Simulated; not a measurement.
# LuBi: electron–phonon coupling and the meshes behind it

LuBi (space group Fm3̄m, No. 225); a = 6.135 Å. Computed with PBEsol. λ is the coupling constant of electrons and phonons, and the mesh of the coupling is the one on which the scattering of electrons was summed.

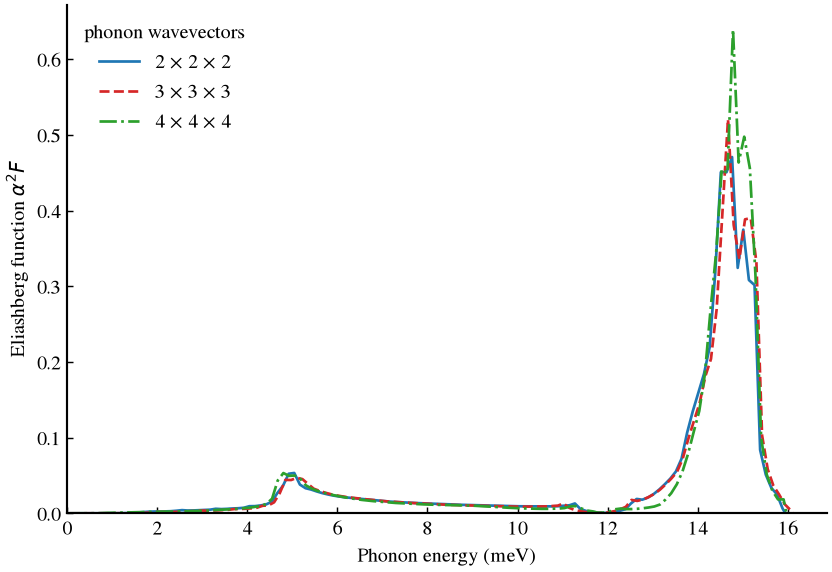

| phonon wavevectors | k-points | mesh of the coupling | λ | resistivity at 300 K (μΩ cm) |
| --- | --- | --- | --- | --- |
| 2 × 2 × 2 | 6 × 6 × 6 | 12 × 12 × 12 | 0.121 | 23.1 |
| 3 × 3 × 3 | 9 × 9 × 9 | 12 × 12 × 12 | 0.118 | 22.8 |
| 4 × 4 × 4 | 16 × 16 × 16 | 28 × 28 × 28 | 0.128 | 20.3 |

From the coarsest to the finest set of meshes λ goes from 0.121 to 0.128; the last step changes it by 8.5 %. The table tells which of the meshes change from run to run. Halving the mesh of the coupling within the last run changes λ by 2 %, so it is settled no better than that. How far the last value still is from that of endlessly fine meshes can't be read off these runs.

Spin–orbit coupling is left out; with Bi in the crystal it can change these values noticeably.

The structure is taken as given: this run doesn't tell whether it is the form that the compound takes at room conditions.

What the underlying runs cost (DFPT phonons and electron-phonon coupling, PBEsol, LuBi, 2 atoms, cutoff 420 eV), all on 1 × NVIDIA GB200 (shared by up to 2 runs) with 16 threads of Arm Neoverse V2, shared host:

| k-mesh | q-mesh | dense mesh | wall time |
| --- | --- | --- | --- |
| 6×6×6 | 2×2×2 | 12×12×12 | 11 s |
| 9×9×9 | 3×3×3 | 12×12×12 | 17 s |
| 16×16×16 | 4×4×4 | 28×28×28 | 49 s |
